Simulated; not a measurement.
CO2: field-gradient calculation

CO2 (Pbcn, 12 atoms in the cell), computed with DFT, PBE, plane-wave PAW, default files, scalar-relativistic, no spin polarisation.

Its volume is 1.06 times that of the source entry. It belongs to a series of runs on one base structure; here: volume scaled by 1.06. Figures and captions count atoms from 1; the log counts them from 0 in places.

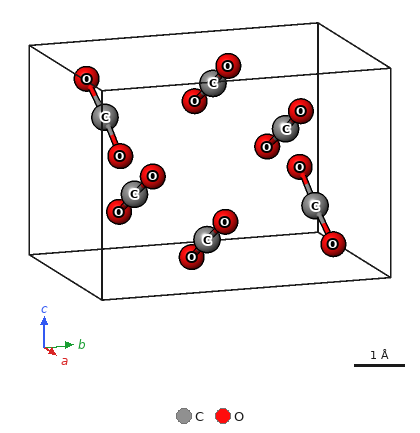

*The structure (ball-and-stick view of the cell of the calculation, seen slightly off an axis).*

Near neighbours in the crystal (not all of them lie inside the picture): C has 2 O at 1.18 Å; O has 1 C at 1.18 Å.

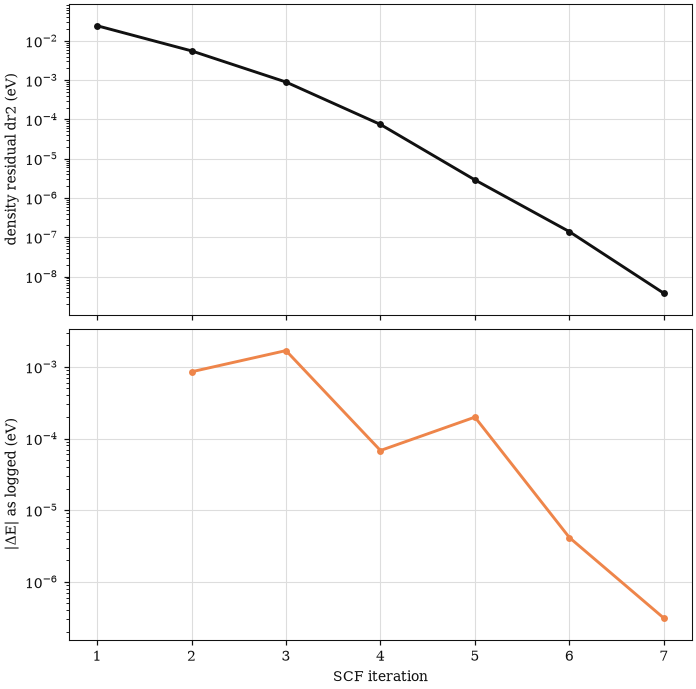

*Convergence of the self-consistent field: density residual dr2 and size of the energy change against the SCF iteration.*

The residual falls at every step.

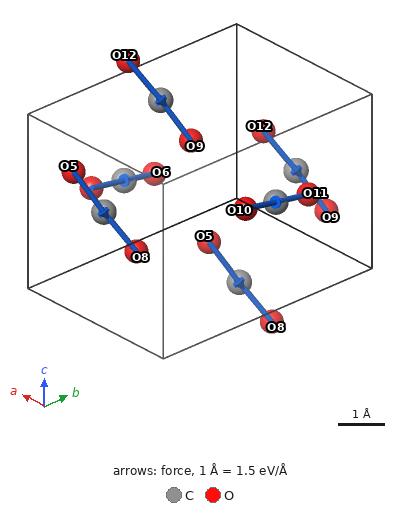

*Forces on the atoms as blue arrows (ball-and-stick view of the cell of the calculation, seen at an oblique angle; atoms are numbered from 1 in the order of the input); the smallest are left out.*

The largest act on all 8 O atoms (2.10 eV/Å). The geometry is not a stationary point of this energy.

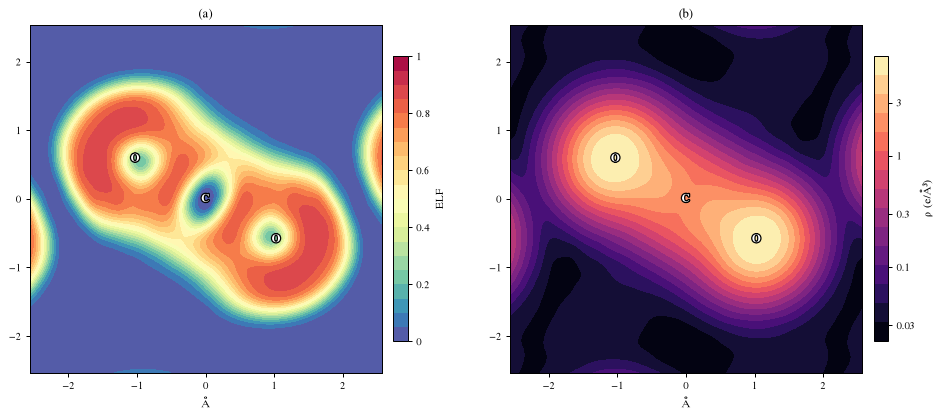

*(a) ELF; (b) valence pseudo-density on the (010) plane of the conventional cell.*

The plane passes through C and O nuclei. C–O (1.18 Å): the density is about 3.5 e/Å³ at the midpoint; the ELF peaks at about 0.80 between the atoms (inside overlapping PAW spheres, so only a guide); a double or triple bond. Away from the nuclei the density in this plane falls to 0.02 e/Å³ at its lowest. In a PAW calculation such maps are meaningful between the atoms, not at the nuclei.

The input that produced these results follows, with the program's output.

The input:
```yaml
crystal:
  lattice:
    - [4.4293000619, 0.0, 0.0]
    - [0.0, 6.2308539578, 0.0]
    - [0.0, 0.0, 4.3690409441]
  atoms:
    - { symbol: C, position: [0.0, 0.3639848549, 0.25] }
    - { symbol: C, position: [0.5, 0.1360151451, 0.75] }
    - { symbol: C, position: [0.0, 0.6360151451, 0.75] }
    - { symbol: C, position: [0.5, 0.8639848549, 0.25] }
    - { symbol: O, position: [0.232019974, 0.3691155835, 0.3845544059] }
    - { symbol: O, position: [0.267980026, 0.1308844165, 0.8845544059] }
    - { symbol: O, position: [0.732019974, 0.1308844165, 0.6154455941] }
    - { symbol: O, position: [0.767980026, 0.3691155835, 0.1154455941] }
    - { symbol: O, position: [0.767980026, 0.6308844165, 0.6154455941] }
    - { symbol: O, position: [0.732019974, 0.8691155835, 0.1154455941] }
    - { symbol: O, position: [0.267980026, 0.8691155835, 0.3845544059] }
    - { symbol: O, position: [0.232019974, 0.6308844165, 0.8845544059] }
kpoints:
  mp_grid: { grid: [5, 4, 5] }
scf:
  occupations: { method: fermi_dirac, width: 0.02 }
hamiltonian:
  xc: pbe
  pseudopotentials: { kind: paw }
output:
  forces: true
  stress: true
  populations: true
  efg: { quadrupole_moments_barn: { O: -0.02558 }, contact_densities: true }
  write_density: true
  write_potential: true
  elf: true
  volumetric_format: npy
```

Run as:
```bash
dft run input.yaml --threads 1 --pin off --max-ram 3072MiB --backend cpu --events-out ev --progress --plain --runs-dir out
```

The program's output:
```
Engine: dft, aarch64-unknown-linux-gnu
Pseudopotentials: kind: paw
Pseudopotential: C, paw, valence charge 4, recommended cutoff 420 eV (normal), C.paw
Pseudopotential: O, paw, valence charge 6, recommended cutoff 420 eV (normal), O.paw
Functional definition: PBE
  parameter kappa = 0.804
  parameter beta = 0.06672455060314922
  exchange = pbe_x(kappa = kappa, mu = beta*pi^2/3)
  correlation = pbe_c(beta = beta)
Crystal: 12 atoms, lattice volume = 120.578 Å³
Basis set: ecut = 420 eV, 2389 PW (Γ), exchange–correlation on 60×90×60 points (8 copies of the dense FFT grid, shifted against one another)
Bands: 44, of which v1, the nominal top of the filled ones, is band 32 counted from 1 (31 counted from 0)
Symmetry: 8 space group operations
Space group: Pbcn (ITA 60), of the structure as read, at distance tolerance 4.9e-5 Å
k-points: 27 of 100
Non-local potential: C, projectors of the file, l = 0: 2, l = 1: 2, l = 2: 1
Non-local potential: O, projectors of the file, l = 0: 2, l = 1: 2, l = 2: 1
PAW form: soft (Blöchl's): semilocal exchange-correlation on the pseudo side does not see the compensation charge
PAW one-centre angular grid: C, 110 points (default); XC on 64 Gauss nodes
PAW one-centre angular grid: O, 110 points (default); XC on 64 Gauss nodes
Initial density: superposition of atomic densities (neutral atoms: chi_scale 0, normalization atom), corrected by the library's trained network
Initial wavefunctions: pseudopotential atomic-orbital guess
Functional: x = pbe(κ = 0.804, μ = 0.2195149727645171), c = pbe(β = 0.06672455060314922)
SCF iter   1: F=—  HF=-5536.744317 eV  |F-HF|=—  |Δ(HF+E_count)|=         —  Δρ=6.20e-3  dr2=2.44e-2  ethr=1.77e-3  ⟨swp⟩=6.3  Hψ=4883  notcnv=0
preconditioner: auto → Resta (q_TF=auto, 2.455 Å⁻¹)  ε∞=3.8  [insulator: Δε(μ)=6.684 eV  Ē_g=16.174 eV  σ=0.020 eV  W_gap=1.00  n_scr=28 (ndim 8)  ℏωp=27.1 eV  f_vac=0.024  D(μ)=0.00/eV (n_scr^D=0)  ε∞_Penn≈3.8]
SCF iter   2: F=—  HF=-5536.745172 eV  |F-HF|=—  |Δ(HF+E_count)|=   8.55e-4  Δρ=2.81e-3  dr2=5.58e-3  ethr=3.81e-5  ⟨swp⟩=2.1  Hψ=2253  notcnv=0  defer=110
SCF iter   3: F=—  HF=-5536.746857 eV  |F-HF|=—  |Δ(HF+E_count)|=   1.69e-3  Δρ=1.14e-3  dr2=8.98e-4  ethr=8.72e-6  ⟨swp⟩=2.1  Hψ=2009  notcnv=0  defer=110
SCF iter   4: F=—  HF=-5536.746925 eV  |F-HF|=—  |Δ(HF+E_count)|=   6.81e-5  Δρ=2.67e-4  dr2=7.46e-5  ethr=1.40e-6  ⟨swp⟩=2.5  Hψ=2013  notcnv=0  defer=110
SCF iter   5: F=—  HF=-5536.747124 eV  |F-HF|=—  |Δ(HF+E_count)|=   1.99e-4  Δρ=5.74e-5  dr2=2.89e-6  ethr=1.17e-7  ⟨swp⟩=2.3  Hψ=1812  notcnv=0  defer=110
SCF iter   6: F=—  HF=-5536.747129 eV  |F-HF|=—  |Δ(HF+E_count)|=   4.15e-6  Δρ=1.33e-5  dr2=1.39e-7  ethr=4.52e-9  ⟨swp⟩=2.0  Hψ=1850  notcnv=0  defer=110
SCF iter   7: F=-5536.747129 eV  HF=-5536.747129 eV  |F-HF|=4.41e-9  |Δ(HF+E_count)|=   3.11e-7  Δρ=2.22e-6  dr2=3.75e-9  ethr=1.56e-10  ⟨swp⟩=12.4  Hψ=8026  notcnv=0
SCF 1 converged in 7 iterations: F = -5536.747129 eV  dr2 = 3.75e-9
  greatest PAW one-centre occupation: 0.885 electrons in one spin orbital (limit 2), on the O atom at site 10 (counted from 0), in its partial waves of l = 0
SCF converged after 7 iterations
Free energy (F): -5536.747129 eV
Harris-Foulkes:  -5536.747129 eV  (|F-HF|=4.41e-9)
Internal energy: -5536.747129 eV  (E = F + TS)
E sigma→0 (E₀):  -5536.747129 eV
Fermi energy:    4.863382 eV
--- Per-component energies (eV) ---
  E_band       = -389.834505
  E_kinetic    = 1749.163343
  E_local      = -3806.520365  (includes V_loc(G=0)·N_el)
  E_nonlocal   = 498.955670
  E_hartree    = 1228.138176
  E_xc         = -769.465558
  E_vxc        = -973.263783  (∫ρ·V_xc dr)
  E_paw        = -1662.914633  (= ΣΔE_a)
  E_vpaw       = -314.465855  (= ΣTr[D̂ρ^β])
  E_aug_tail   = 0.019563  (compensation charges beyond the density's cutoff)
  E_ewald      = -2774.123325
  E_smearing   = -0.000000  (= −TS)
  E_closure    = -0.000000  (closes the sum)
  Σ components = -5536.747129   (vs F -5536.747129, Δ=0.00e0)
--- Forces (eV/Å), atoms counted from 1 ---
  atom   1  C     -0.00000000     0.13830419    -0.00000000
  atom   2  C     -0.00000000    -0.13830419     0.00000000
  atom   3  C     -0.00000000    -0.13830419    -0.00000000
  atom   4  C      0.00000000     0.13830419     0.00000000
  atom   5  O     -1.82070992    -0.07383123    -1.03656016
  atom   6  O      1.82070992     0.07383123    -1.03656016
  atom   7  O     -1.82070992     0.07383123     1.03656016
  atom   8  O      1.82070992    -0.07383123     1.03656016
  atom   9  O      1.82070992     0.07383123     1.03656016
  atom  10  O     -1.82070992    -0.07383123     1.03656016
  atom  11  O      1.82070992    -0.07383123    -1.03656016
  atom  12  O     -1.82070992     0.07383123    -1.03656016
  max |Σ_I F_I| component: 1.39e-17 eV/Å
--- Stress (GPa, compression-positive) ---
       -7.538874       0.000000       0.000000
        0.000000      14.383700       0.000000
        0.000000       0.000000      15.073579
  P = ⅓ Tr σ = 7.3061 GPa (73.061 kbar)
--- PAW observables at the nuclei: V_zz in 10²¹ V/m², potentials from the cell's mean, atoms counted from 1 ---
  atom   1  C  V_zz =    -2.892030   η = 0.0425   by run symmetry: allowed
            electrostatic potential = -407.525465 V   contact ρ = 868.998224 e/Å³
  atom   2  C  V_zz =    -2.892030   η = 0.0425   by run symmetry: allowed
            electrostatic potential = -407.525465 V   contact ρ = 868.998224 e/Å³
  atom   3  C  V_zz =    -2.892030   η = 0.0425   by run symmetry: allowed
            electrostatic potential = -407.525465 V   contact ρ = 868.998224 e/Å³
  atom   4  C  V_zz =    -2.892030   η = 0.0425   by run symmetry: allowed
            electrostatic potential = -407.525465 V   contact ρ = 868.998224 e/Å³
  atom   5  O  V_zz =    +8.132573   η = 0.1099   by run symmetry: allowed   C_q = -5.0302 MHz
            electrostatic potential = -617.100635 V   contact ρ = 2159.791703 e/Å³
  atom   6  O  V_zz =    +8.132573   η = 0.1099   by run symmetry: allowed   C_q = -5.0302 MHz
            electrostatic potential = -617.100635 V   contact ρ = 2159.791703 e/Å³
  atom   7  O  V_zz =    +8.132573   η = 0.1099   by run symmetry: allowed   C_q = -5.0302 MHz
            electrostatic potential = -617.100635 V   contact ρ = 2159.791703 e/Å³
  atom   8  O  V_zz =    +8.132573   η = 0.1099   by run symmetry: allowed   C_q = -5.0302 MHz
            electrostatic potential = -617.100635 V   contact ρ = 2159.791703 e/Å³
  atom   9  O  V_zz =    +8.132573   η = 0.1099   by run symmetry: allowed   C_q = -5.0302 MHz
            electrostatic potential = -617.100635 V   contact ρ = 2159.791703 e/Å³
  atom  10  O  V_zz =    +8.132573   η = 0.1099   by run symmetry: allowed   C_q = -5.0302 MHz
            electrostatic potential = -617.100635 V   contact ρ = 2159.791703 e/Å³
  atom  11  O  V_zz =    +8.132573   η = 0.1099   by run symmetry: allowed   C_q = -5.0302 MHz
            electrostatic potential = -617.100635 V   contact ρ = 2159.791703 e/Å³
  atom  12  O  V_zz =    +8.132573   η = 0.1099   by run symmetry: allowed   C_q = -5.0302 MHz
            electrostatic potential = -617.100635 V   contact ρ = 2159.791703 e/Å³
--- Band table (eV; the first three rows and the last of 27) ---
  k-point 0: bands = ["-19.8657", "-19.1895", "-19.1122", "-18.6013", "-18.2673", "-18.1053", "-18.0145", "-18.0084", "-5.3575", "-4.9445", "-4.5184", "-4.4385", "-4.3811", "-3.3837", "-3.2251", "-3.1871", "-3.0603", "-3.0370", "-2.8170", "-2.8053", "-1.9716", "-1.9529", "-1.4824", "-0.9423", "-0.5639", "0.0790", "0.5283", "0.6058", "0.8731", "0.9644", "1.3852", "1.4115", "8.3045", "8.5135", "8.9556", "8.9643", "9.1440", "9.7491", "9.7633", "9.7678", "9.8782", "11.8198", "12.4828", "13.9231"]
  k-point 1: bands = ["-19.7692", "-19.1746", "-19.1114", "-18.7707", "-18.2277", "-18.0998", "-18.0207", "-17.9996", "-5.2435", "-4.9957", "-4.6929", "-4.4730", "-4.2493", "-4.1685", "-3.6384", "-3.2643", "-2.8581", "-2.7165", "-2.4361", "-2.1390", "-1.8959", "-1.7514", "-1.5822", "-1.3307", "-0.3954", "-0.0893", "0.1170", "0.7991", "1.0121", "1.1740", "1.2875", "1.3907", "8.3512", "8.7180", "8.7640", "9.1511", "9.2369", "9.2753", "9.9301", "9.9600", "10.2237", "11.8475", "12.3925", "13.4711"]
  k-point 2: bands = ["-19.5022", "-19.1424", "-19.1311", "-19.1179", "-18.1305", "-18.0813", "-18.0507", "-18.0335", "-4.9901", "-4.9662", "-4.8982", "-4.7767", "-4.6582", "-4.3368", "-3.4729", "-3.1637", "-2.5898", "-2.5486", "-2.4740", "-2.3064", "-1.9341", "-1.8198", "-1.1411", "-1.1344", "-0.2543", "-0.2450", "0.1148", "0.7606", "1.0339", "1.2035", "1.2426", "1.3364", "8.4801", "8.5470", "8.6590", "8.6623", "9.6893", "9.9471", "10.2644", "10.3904", "10.4070", "11.9563", "12.0398", "12.1694"]
  k-point 26: bands = ["-19.2538", "-19.2511", "-19.0438", "-19.0424", "-18.2034", "-18.1971", "-18.1434", "-18.1329", "-4.9326", "-4.8526", "-4.6619", "-4.4745", "-4.3014", "-3.9734", "-3.9362", "-3.4323", "-3.1179", "-2.9369", "-2.8656", "-2.8390", "-1.7561", "-1.7300", "-1.5920", "-1.5255", "0.5455", "0.6306", "0.7669", "0.7926", "1.1736", "1.2468", "1.3110", "1.3323", "8.4565", "8.7590", "8.8083", "8.9033", "9.1468", "9.3765", "9.4296", "9.4698", "11.8162", "11.8442", "12.3449", "12.5558"]
--- Löwdin populations: 12 sites ---
  site symbol       q [e]
     0      C      3.2740
     1      C      3.2740
     2      C      3.2740
     3      C      3.2740
     4      O      6.2668
     5      O      6.2668
     6      O      6.2668
     7      O      6.2668
     8      O      6.2668
     9      O      6.2668
    10      O      6.2668
    11      O      6.2668
  spilling = 0.012025 (of n_electrons = 64.000000)
```

File populations.tsv:
```
# site	symbol	l	j	q
# orbitals = lowdin
# n_electrons = 64.000000
# spilling = 0.012025
0	C	0_2S	-	0.779355
0	C	1_2P	-	2.494652
1	C	0_2S	-	0.779355
1	C	1_2P	-	2.494652
2	C	0_2S	-	0.779355
2	C	1_2P	-	2.494652
3	C	0_2S	-	0.779355
3	C	1_2P	-	2.494652
4	O	0_2S	-	1.658726
4	O	1_2P	-	4.608070
5	O	0_2S	-	1.658726
5	O	1_2P	-	4.608070
6	O	0_2S	-	1.658726
6	O	1_2P	-	4.608070
7	O	0_2S	-	1.658726
7	O	1_2P	-	4.608070
8	O	0_2S	-	1.658726
8	O	1_2P	-	4.608070
9	O	0_2S	-	1.658726
9	O	1_2P	-	4.608070
10	O	0_2S	-	1.658726
10	O	1_2P	-	4.608070
11	O	0_2S	-	1.658726
11	O	1_2P	-	4.608070
```

File rho_z.tsv:
```
# z_ang	rho[e/angstrom^3]
# format = dft-planar-average/11
# lattice	4.429300062	0.000000000	0.000000000
# lattice	0.000000000	6.230853958	0.000000000
# lattice	0.000000000	0.000000000	4.369040944
# sites	12
# site	6	0.000000000	2.267936474	1.092260236
# site	6	2.214650031	0.847490505	3.276780708
# site	6	0.000000000	3.962917484	3.276780708
# site	6	2.214650031	5.383363453	1.092260236
# site	8	1.027686085	2.299905294	1.680133945
# site	8	1.186963946	0.815521685	3.864654417
# site	8	3.242336116	0.815521685	2.688906999
# site	8	3.401613977	2.299905294	0.504386527
# site	8	3.401613977	3.930948663	2.688906999
# site	8	3.242336116	5.415332273	0.504386527
# site	8	1.186963946	5.415332273	1.680133945
# site	8	1.027686085	3.930948663	3.864654417
0.000000	4.017063e-1
0.145635	4.401683e-1
0.291269	5.217698e-1
0.436904	5.903476e-1
0.582539	6.154777e-1
0.728173	5.906147e-1
0.873808	5.341763e-1
1.019443	4.874116e-1
1.165078	4.874116e-1
1.310712	5.341763e-1
1.456347	5.906147e-1
1.601982	6.154777e-1
1.747616	5.903476e-1
1.893251	5.217698e-1
2.038886	4.401683e-1
2.184520	4.017063e-1
2.330155	4.401683e-1
2.475790	5.217698e-1
2.621425	5.903476e-1
2.767059	6.154777e-1
2.912694	5.906147e-1
3.058329	5.341763e-1
3.203963	4.874116e-1
3.349598	4.874116e-1
3.495233	5.341763e-1
3.640867	5.906147e-1
3.786502	6.154777e-1
3.932137	5.903476e-1
4.077772	5.217698e-1
4.223406	4.401683e-1
```

File v_z.tsv:
```
# z_ang	v_es[eV]	v_tot[eV]
# format = dft-planar-average/11
# xc	pbe
# density_cutoff_ev	1680
# datasets	C=:simpson_from_first_knot:soft	O=:simpson_from_first_knot:soft
# lattice	4.429300062	0.000000000	0.000000000
# lattice	0.000000000	6.230853958	0.000000000
# lattice	0.000000000	0.000000000	4.369040944
# sites	12
# site	6	0.000000000	2.267936474	1.092260236
# site	6	2.214650031	0.847490505	3.276780708
# site	6	0.000000000	3.962917484	3.276780708
# site	6	2.214650031	5.383363453	1.092260236
# site	8	1.027686085	2.299905294	1.680133945
# site	8	1.186963946	0.815521685	3.864654417
# site	8	3.242336116	0.815521685	2.688906999
# site	8	3.401613977	2.299905294	0.504386527
# site	8	3.401613977	3.930948663	2.688906999
# site	8	3.242336116	5.415332273	0.504386527
# site	8	1.186963946	5.415332273	1.680133945
# site	8	1.027686085	3.930948663	3.864654417
0.000000	4.402824e0	-5.176586e0
0.145635	4.259553e0	-5.307259e0
0.291269	3.480927e0	-6.100710e0
0.436904	2.400089e0	-7.266027e0
0.582539	1.330199e0	-8.432140e0
0.728173	3.760673e-1	-9.449246e0
0.873808	-1.347054e-1	-1.000966e1
1.019443	-2.708820e-1	-1.023110e1
1.165078	-2.708820e-1	-1.023110e1
1.310712	-1.347054e-1	-1.000966e1
1.456347	3.760673e-1	-9.449246e0
1.601982	1.330199e0	-8.432140e0
1.747616	2.400089e0	-7.266027e0
1.893251	3.480927e0	-6.100710e0
2.038886	4.259553e0	-5.307259e0
2.184520	4.402824e0	-5.176586e0
2.330155	4.259553e0	-5.307259e0
2.475790	3.480927e0	-6.100710e0
2.621425	2.400089e0	-7.266027e0
2.767059	1.330199e0	-8.432140e0
2.912694	3.760673e-1	-9.449246e0
3.058329	-1.347054e-1	-1.000966e1
3.203963	-2.708820e-1	-1.023110e1
3.349598	-2.708820e-1	-1.023110e1
3.495233	-1.347054e-1	-1.000966e1
3.640867	3.760673e-1	-9.449246e0
3.786502	1.330199e0	-8.432140e0
3.932137	2.400089e0	-7.266027e0
4.077772	3.480927e0	-6.100710e0
4.223406	4.259553e0	-5.307259e0
```

Key numbers:

| quantity | value |
| --- | --- |
| outcome | converged |
| space group (tolerance 0.01 Å) | Pbcn (60) |
| electrons treated | 64 |
| free energy | −5536.7471 eV |
| Fermi energy | 4.863 eV |
| gap on the k-point mesh | 6.69 eV |
| pressure | 7.31 GPa |
| field gradient V_zz (10²¹ V/m²) | C −2.89, C −2.89, C −2.89, C −2.89, O 8.13, O 8.13, O 8.13, O 8.13 (the first 8 of 12 sites) |
| largest force (length of the vector) | 2.096 eV/Å |
| hardware | 1 thread of Arm Neoverse V1, 24 GiB of memory available, shared host |
| wall time | 12 s |
| peak memory | 0.42 GiB |
